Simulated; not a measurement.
# Band structure of H₂

H₂ (space group I4/mmm, No. 139); a = 3.405 Å and c = 4.368 Å. The bands below were taken from a PBEsol calculation by the program (a plane-wave cutoff of 420 eV and 8 × 8 × 8 k-points). Dots are the computed points. Zero is the top of the valence band.

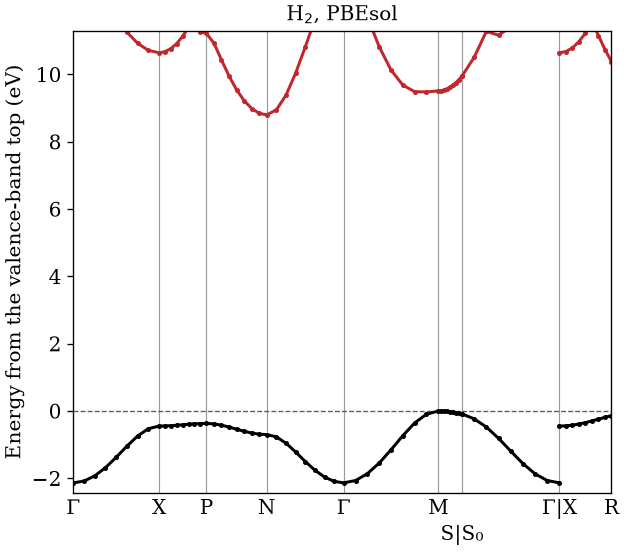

**Where on the path does the valence band peak?** At M.

**Where is the bottom of the conduction band?** At N.

**Is the gap on this path direct, and how large is it?** Indirect, 8.80 eV; the smallest vertical gap is 9.50 eV.

PBEsol as a rule gives too small a gap, so the measured one is probably larger. The run says nothing on whether this crystal structure is the stable one.

Run times and hardware (PBEsol, H, 2 atoms, k-mesh 8×8×8, cutoff 420 eV), all on 4 threads of Arm Neoverse V2, shared host:

| run | dense mesh | wall time |
| --- | --- | --- |
| relaxation of atoms | – | 0.68 s |
| SCF, dense-mesh levels and bands, from a saved state | 14×14×14 | 0.64 s |
